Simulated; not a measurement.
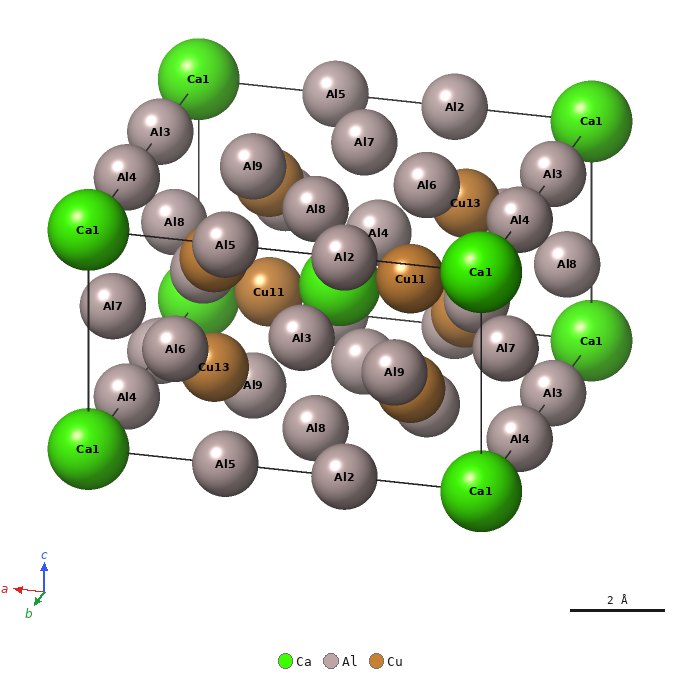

Fig. 1: The input geometry (spheres-only view of the cell 2 times as large as that of the calculation, set on its symmetry axes, seen at an oblique angle; atoms are numbered from 1 in the order of the input).

# Run report: CaAl$_{8}$Cu$_{4}$, field-gradient calculation

CaAl$_{8}$Cu$_{4}$ (13 atoms in the cell), computed with DFT, PBE, plane-wave PAW, default files, scalar-relativistic, frozen cores, no spin polarisation.

The structure derives from a Materials Project entry. Figures and captions count atoms from 1; the log counts them from 0 in places.

Input:
```yaml
crystal:
  lattice:
    - [-4.3828989254, 4.3828989254, 2.54940601]
    - [4.3828989254, -4.3828989254, 2.54940601]
    - [4.3828989254, 4.3828989254, -2.54940601]
  atoms:
    - { symbol: Ca, position: [0.0, 0.0, 0.0] }
    - { symbol: Al, position: [0.0, 0.34839787, 0.34839787] }
    - { symbol: Al, position: [0.34839787, 0.0, 0.34839787] }
    - { symbol: Al, position: [0.65160213, 0.0, 0.65160213] }
    - { symbol: Al, position: [0.0, 0.65160213, 0.65160213] }
    - { symbol: Al, position: [0.5, 0.27895022, 0.77895022] }
    - { symbol: Al, position: [0.27895022, 0.5, 0.77895022] }
    - { symbol: Al, position: [0.72104978, 0.5, 0.22104978] }
    - { symbol: Al, position: [0.5, 0.72104978, 0.22104978] }
    - { symbol: Cu, position: [0.5, 0.5, 0.5] }
    - { symbol: Cu, position: [0.5, 0.0, 0.0] }
    - { symbol: Cu, position: [0.0, 0.5, 0.0] }
    - { symbol: Cu, position: [0.0, 0.0, 0.5] }
kpoints:
  mp_grid: { grid: [7, 7, 7] }
scf:
  occupations: { method: fermi_dirac, width: 0.05 }
hamiltonian:
  xc: pbe
  pseudopotentials: { kind: paw, frozen_core: stored }
output:
  forces: true
  stress: true
  populations: true
  efg: { quadrupole_moments_barn: { Ca: -0.0408, Al: 0.1466, Cu: -0.22 } }
```

Launch command:
```bash
dft run input.yaml --threads 1 --pin off --max-ram 3072MiB --backend cpu --events-out ev --progress --plain --runs-dir out
```

The program's output:
```
Engine: dft, x86_64-unknown-linux-gnu
Pseudopotentials: kind: paw
Pseudopotential: Ca, paw, valence charge 10, recommended cutoff 420 eV (normal), Ca.paw
Pseudopotential: Al, paw, valence charge 3, recommended cutoff 420 eV (normal), Al.paw
Pseudopotential: Cu, paw, valence charge 19, recommended cutoff 420 eV (normal), Cu.paw
Functional definition: PBE
  parameter kappa = 0.804
  parameter beta = 0.06672455060314922
  exchange = pbe_x(kappa = kappa, mu = beta*pi^2/3)
  correlation = pbe_c(beta = beta)
Crystal: 13 atoms, lattice volume = 195.894 Å³
Basis set: ecut = 420 eV, 3861 PW (Γ), exchange–correlation on 90×90×90 points (8 copies of the dense FFT grid, shifted against one another)
Bands: 68, of which v1, the nominal top of the filled ones, is band 55 counted from 1 (54 counted from 0)
Symmetry: 16 space group operations
Space group: I4/mmm (ITA 139), of the structure as read, at distance tolerance 5.8e-5 Å
k-points: 40 of 343
Non-local potential: Ca, projectors of the file, l = 0: 3, l = 1: 2, l = 2: 2
Non-local potential: Al, projectors of the file, l = 0: 2, l = 1: 2, l = 2: 1
Non-local potential: Cu, projectors of the file, l = 0: 3, l = 1: 2, l = 2: 3, l = 3: 1
PAW form: soft (Blöchl's): semilocal exchange-correlation on the pseudo side does not see the compensation charge
PAW one-centre angular grid: Ca, 110 points (default); XC on 64 Gauss nodes
PAW one-centre angular grid: Al, 110 points (default); XC on 64 Gauss nodes
PAW one-centre angular grid: Cu, 590 points (default); XC on 64 Gauss nodes
Initial density: superposition of atomic densities (neutral atoms: chi_scale 0, normalization atom), corrected by the library's trained network
Initial wavefunctions: pseudopotential atomic-orbital guess
Functional: x = pbe(κ = 0.804, μ = 0.2195149727645171), c = pbe(β = 0.06672455060314922)
SCF iter   1: F=—  HF=-32620.971626 eV  |F-HF|=—  |Δ(HF+E_count)|=         —  Δρ=1.55e-3  dr2=9.43e-3  ethr=1.77e-3  ⟨swp⟩=8.0  Hψ=12236  notcnv=0  defer=29
preconditioner: auto → Kerker (q_TF=auto, 2.478 Å⁻¹)  [metal: Δε(μ)=0.037 eV  Ē_g=8.133 eV  σ=0.050 eV  W_gap=0.18  n_scr=46 (ndim 8)  ℏωp=23.1 eV  f_vac=0.000  D(μ)=2.65/eV (n_scr^D=16)]
SCF iter   2: F=—  HF=-32620.971650 eV  |F-HF|=—  |Δ(HF+E_count)|=   2.40e-5  Δρ=1.19e-3  dr2=5.36e-3  ethr=8.57e-6  ⟨swp⟩=2.0  Hψ=4547  notcnv=0  defer=75
SCF iter   3: F=—  HF=-32620.971274 eV  |F-HF|=—  |Δ(HF+E_count)|=   3.76e-4  Δρ=1.47e-3  dr2=2.34e-3  ethr=4.88e-6  ⟨swp⟩=2.0  Hψ=3789  notcnv=0  defer=75
SCF iter   4: F=—  HF=-32620.970747 eV  |F-HF|=—  |Δ(HF+E_count)|=   5.28e-4  Δρ=3.38e-4  dr2=1.35e-4  ethr=2.13e-6  ⟨swp⟩=2.0  Hψ=3448  notcnv=0  defer=75
SCF iter   5: F=—  HF=-32620.970736 eV  |F-HF|=—  |Δ(HF+E_count)|=   1.06e-5  Δρ=1.45e-4  dr2=2.93e-5  ethr=1.23e-7  ⟨swp⟩=2.3  Hψ=3427  notcnv=0  defer=75
SCF iter   6: F=—  HF=-32620.970765 eV  |F-HF|=—  |Δ(HF+E_count)|=   2.93e-5  Δρ=3.50e-5  dr2=1.76e-6  ethr=2.66e-8  ⟨swp⟩=2.4  Hψ=3690  notcnv=0  defer=75
SCF iter   7: F=—  HF=-32620.970765 eV  |F-HF|=—  |Δ(HF+E_count)|=   1.92e-7  Δρ=1.62e-5  dr2=3.71e-7  ethr=1.60e-9  ⟨swp⟩=2.0  Hψ=3713  notcnv=0  defer=75
SCF iter   8: F=-32620.970765 eV  HF=-32620.970765 eV  |F-HF|=7.26e-8  |Δ(HF+E_count)|=   3.42e-8  Δρ=6.39e-6  dr2=5.36e-8  ethr=9.09e-11  ⟨swp⟩=9.4  Hψ=9937  notcnv=0
SCF 1 converged in 8 iterations: F = -32620.970765 eV  dr2 = 5.36e-8
  greatest PAW one-centre occupation: 1.000 electrons in one spin orbital (limit 2), on the Cu atom at site 12 (counted from 0), in its partial waves of l = 0
SCF converged after 8 iterations
Free energy (F): -32620.970765 eV
Harris-Foulkes:  -32620.970765 eV  (|F-HF|=7.26e-8)
Internal energy: -32620.948459 eV  (E = F + TS)
E sigma→0 (E₀):  -32620.959612 eV
Entropy (-TS):   -0.022306 eV (-1.716 meV/atom)
Fermi energy:    10.973121 eV
--- Per-component energies (eV) ---
  E_band       = -1929.415846
  E_kinetic    = 1669.411151
  E_local      = -25027.444104  (includes V_loc(G=0)·N_el)
  E_nonlocal   = 1689.418821
  E_hartree    = 11245.741295
  E_xc         = -820.267355
  E_vxc        = -874.503688  (∫ρ·V_xc dr)
  E_paw        = -11236.353728  (= ΣΔE_a)
  E_vpaw       = -1877.828880  (= ΣTr[D̂ρ^β])
  E_aug_tail   = 0.001082  (compensation charges beyond the density's cutoff)
  E_ewald      = -10141.455621
  E_smearing   = -0.022306  (= −TS)
  E_closure    = -0.000000  (closes the sum)
  Σ components = -32620.970765   (vs F -32620.970765, Δ=0.00e0)
--- Forces (eV/Å), atoms counted from 1 ---
  atom   1  Ca     0.00000000    -0.00000000     0.00000000
  atom   2  Al    -0.05394902     0.00000000     0.00000000
  atom   3  Al    -0.00000000    -0.05394902     0.00000000
  atom   4  Al    -0.00000000     0.05394902     0.00000000
  atom   5  Al     0.05394902     0.00000000     0.00000000
  atom   6  Al     0.09905277    -0.00000000     0.00000000
  atom   7  Al     0.00000000     0.09905277    -0.00000000
  atom   8  Al     0.00000000    -0.09905277     0.00000000
  atom   9  Al    -0.09905277     0.00000000     0.00000000
  atom  10  Cu     0.00000000     0.00000000    -0.00000000
  atom  11  Cu     0.00000000    -0.00000000    -0.00000000
  atom  12  Cu     0.00000000    -0.00000000    -0.00000000
  atom  13  Cu     0.00000000     0.00000000    -0.00000000
  max |Σ_I F_I| component: 2.60e-17 eV/Å
--- Stress (GPa, compression-positive) ---
        2.958387       0.000000       0.000000
        0.000000       2.958387       0.000000
        0.000000       0.000000       3.112658
  P = ⅓ Tr σ = 3.0098 GPa (30.098 kbar)
--- PAW observables at the nuclei: V_zz in 10²¹ V/m², potentials from the cell's mean, atoms counted from 1 ---
  atom   1  Ca V_zz =    +0.064877   η = 0.0000   by run symmetry: allowed   C_q = -0.0640 MHz
            electrostatic potential = -2217.907884 V   contact ρ = none
  atom   2  Al V_zz =    +1.243977   η = 0.5331   by run symmetry: allowed   C_q = +4.4096 MHz
            electrostatic potential = -1231.852245 V   contact ρ = none
  atom   3  Al V_zz =    +1.243977   η = 0.5331   by run symmetry: allowed   C_q = +4.4096 MHz
            electrostatic potential = -1231.852245 V   contact ρ = none
  atom   4  Al V_zz =    +1.243977   η = 0.5331   by run symmetry: allowed   C_q = +4.4096 MHz
            electrostatic potential = -1231.852245 V   contact ρ = none
  atom   5  Al V_zz =    +1.243977   η = 0.5331   by run symmetry: allowed   C_q = +4.4096 MHz
            electrostatic potential = -1231.852245 V   contact ρ = none
  atom   6  Al V_zz =    +1.443829   η = 0.1796   by run symmetry: allowed   C_q = +5.1180 MHz
            electrostatic potential = -1232.043737 V   contact ρ = none
  atom   7  Al V_zz =    +1.443829   η = 0.1796   by run symmetry: allowed   C_q = +5.1180 MHz
            electrostatic potential = -1232.043737 V   contact ρ = none
  atom   8  Al V_zz =    +1.443829   η = 0.1796   by run symmetry: allowed   C_q = +5.1180 MHz
            electrostatic potential = -1232.043737 V   contact ρ = none
  atom   9  Al V_zz =    +1.443829   η = 0.1796   by run symmetry: allowed   C_q = +5.1180 MHz
            electrostatic potential = -1232.043737 V   contact ρ = none
  atom  10  Cu V_zz =    -1.799876   η = 0.5769   by run symmetry: allowed   C_q = +9.5746 MHz
            electrostatic potential = -3756.237896 V   contact ρ = none
  atom  11  Cu V_zz =    -1.799876   η = 0.5769   by run symmetry: allowed   C_q = +9.5746 MHz
            electrostatic potential = -3756.237896 V   contact ρ = none
  atom  12  Cu V_zz =    -1.799876   η = 0.5769   by run symmetry: allowed   C_q = +9.5746 MHz
            electrostatic potential = -3756.237896 V   contact ρ = none
  atom  13  Cu V_zz =    -1.799876   η = 0.5769   by run symmetry: allowed   C_q = +9.5746 MHz
            electrostatic potential = -3756.237896 V   contact ρ = none
--- Band table (eV; the first three rows and the last of 40) ---
  k-point 0: bands = ["-102.8735", "-102.8735", "-102.8688", "-102.8688", "-60.2905", "-60.2905", "-60.2707", "-60.2707", "-60.2656", "-60.2656", "-60.2644", "-60.2644", "-60.1600", "-60.1600", "-60.1237", "-60.1237", "-29.6533", "-10.7638", "-10.7638", "-10.7548", "-0.0461", "3.6017", "3.6426", "3.6426", "4.0130", "5.0200", "5.4319", "5.9385", "6.0278", "6.0826", "6.1406", "6.1406", "6.1973", "6.4983", "6.7462", "6.8041", "6.8041", "6.8214", "6.9295", "6.9684", "6.9684", "7.0749", "7.0749", "7.4511", "7.4942", "7.4942", "7.5658", "7.5658", "8.2884", "8.2884", "8.3697", "8.6380", "8.8488", "9.3970", "9.3970", "9.4518", "12.2383", "14.0597", "14.0597", "14.0651", "14.0651", "14.2999", "14.3726", "14.5207", "14.6111", "15.0650", "15.1944", "15.2833"]
  k-point 1: bands = ["-102.8735", "-102.8735", "-102.8688", "-102.8688", "-60.2905", "-60.2905", "-60.2707", "-60.2707", "-60.2656", "-60.2656", "-60.2644", "-60.2644", "-60.1600", "-60.1600", "-60.1237", "-60.1237", "-29.6533", "-10.7641", "-10.7638", "-10.7549", "0.0295", "2.7936", "3.6841", "3.8907", "4.6704", "4.9726", "5.4130", "5.8375", "5.9940", "6.0333", "6.1105", "6.1502", "6.1602", "6.5099", "6.7062", "6.7274", "6.7884", "6.8002", "6.8342", "6.9573", "7.0085", "7.0331", "7.3774", "7.4933", "7.4983", "7.5049", "7.5661", "7.5663", "7.9930", "8.1100", "8.6577", "8.8866", "9.0583", "9.4142", "9.4689", "9.8112", "12.4403", "13.0748", "13.2342", "13.5594", "13.7561", "14.1658", "14.4019", "14.4024", "14.7954", "15.0284", "15.0448", "15.0868"]
  k-point 2: bands = ["-102.8735", "-102.8735", "-102.8688", "-102.8688", "-60.2905", "-60.2905", "-60.2707", "-60.2707", "-60.2656", "-60.2656", "-60.2644", "-60.2644", "-60.1600", "-60.1600", "-60.1237", "-60.1237", "-29.6533", "-10.7647", "-10.7638", "-10.7550", "0.2486", "2.0146", "3.7985", "4.0927", "4.8034", "5.3800", "5.4346", "5.5207", "5.8512", "5.9062", "6.0938", "6.2118", "6.2149", "6.5354", "6.6367", "6.6921", "6.7493", "6.8002", "6.8214", "6.8737", "6.9948", "6.9979", "7.4906", "7.4920", "7.5639", "7.5669", "7.6723", "7.7416", "7.8729", "7.9755", "8.9441", "9.1693", "9.4841", "9.6583", "9.6750", "10.5138", "11.8177", "12.1737", "12.6981", "12.9755", "13.1290", "13.5793", "13.9603", "13.9844", "14.7275", "14.8293", "15.0879", "15.2054"]
  k-point 39: bands = ["-102.8735", "-102.8735", "-102.8688", "-102.8688", "-60.2906", "-60.2905", "-60.2707", "-60.2707", "-60.2656", "-60.2656", "-60.2644", "-60.2644", "-60.1600", "-60.1600", "-60.1237", "-60.1237", "-29.6533", "-10.7652", "-10.7652", "-10.7552", "1.1640", "1.8340", "1.9453", "3.0679", "5.2517", "5.6186", "5.6976", "5.7609", "5.7998", "5.9184", "6.1191", "6.1443", "6.5237", "6.5451", "6.6303", "6.7553", "6.7605", "6.8919", "6.9790", "7.0283", "7.2058", "7.4860", "7.5003", "7.5627", "7.5776", "7.8990", "8.2104", "8.4511", "8.5988", "8.6694", "8.7540", "8.7631", "9.5959", "10.5215", "10.7098", "11.2246", "11.2777", "11.3811", "11.4780", "11.6292", "12.0026", "12.0202", "12.0706", "12.4614", "13.1720", "13.4266", "14.4095", "14.9761"]
--- Löwdin populations: 13 sites ---
  site symbol       q [e]
     0     Ca      8.2373
     1     Al      3.3455
     2     Al      3.3455
     3     Al      3.3455
     4     Al      3.3455
     5     Al      3.4755
     6     Al      3.4755
     7     Al      3.4755
     8     Al      3.4755
     9     Cu     18.3450
    10     Cu     18.3450
    11     Cu     18.3450
    12     Cu     18.3450
  spilling = 0.009987 (of n_electrons = 110.000000)
```

File populations.tsv:
```
# site	symbol	l	j	q
# orbitals = lowdin
# n_electrons = 110.000000
# spilling = 0.009987
0	Ca	0_3S	-	1.965667
0	Ca	0_4S	-	0.296117
0	Ca	1_3P	-	5.975545
1	Al	0_3S	-	0.961027
1	Al	1_3P	-	2.384514
2	Al	0_3S	-	0.961027
2	Al	1_3P	-	2.384514
3	Al	0_3S	-	0.961027
3	Al	1_3P	-	2.384514
4	Al	0_3S	-	0.961027
4	Al	1_3P	-	2.384514
5	Al	0_3S	-	0.933369
5	Al	1_3P	-	2.542086
6	Al	0_3S	-	0.933369
6	Al	1_3P	-	2.542086
7	Al	0_3S	-	0.933369
7	Al	1_3P	-	2.542086
8	Al	0_3S	-	0.933369
8	Al	1_3P	-	2.542086
9	Cu	0_3S	-	1.986898
9	Cu	0_4S	-	0.647389
9	Cu	1_3P	-	5.996966
9	Cu	2_3D	-	9.713768
10	Cu	0_3S	-	1.986898
10	Cu	0_4S	-	0.647389
10	Cu	1_3P	-	5.996966
10	Cu	2_3D	-	9.713768
11	Cu	0_3S	-	1.986898
11	Cu	0_4S	-	0.647389
11	Cu	1_3P	-	5.996966
11	Cu	2_3D	-	9.713768
12	Cu	0_3S	-	1.986898
12	Cu	0_4S	-	0.647389
12	Cu	1_3P	-	5.996966
12	Cu	2_3D	-	9.713768
```

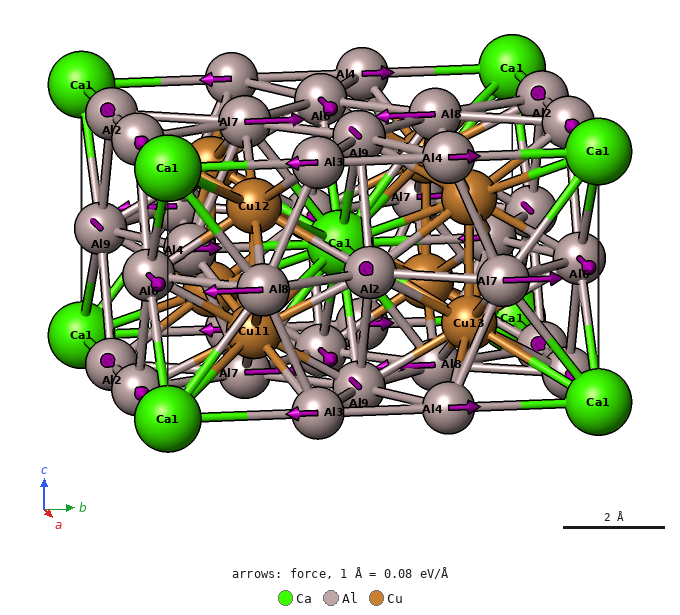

Fig. 2: Forces on the atoms as pink arrows (ball-and-stick view of the cell 2 times as large as that of the calculation, set on its symmetry axes, seen slightly off an axis; atoms are numbered from 1 in the order of the input). The largest act on Al6, Al7, Al8, Al9 (0.10 eV/Å); Al2, Al3, Al4, Al5 (0.05 eV/Å). The geometry is not a stationary point of this energy.

Results in brief:

- outcome: converged
- space group (tolerance 0.01 Å): I4/mmm (139)
- electrons treated: 110
- free energy: −32620.9708 eV
- Fermi energy: 10.973 eV
- pressure: 3.01 GPa
- field gradient V_zz (10²¹ V/m²): Ca 0.0649, Al 1.24, Al 1.24, Al 1.24, Al 1.24, Al 1.44, Al 1.44, Al 1.44 (the first 8 of 13 sites)
- largest force (length of the vector), held atoms and coordinates included: 0.099 eV/Å
- hardware: 1 thread of Intel Xeon (Granite Rapids), 64 GiB of memory available, shared host
- wall time: 24 s
- peak memory: 0.69 GiB
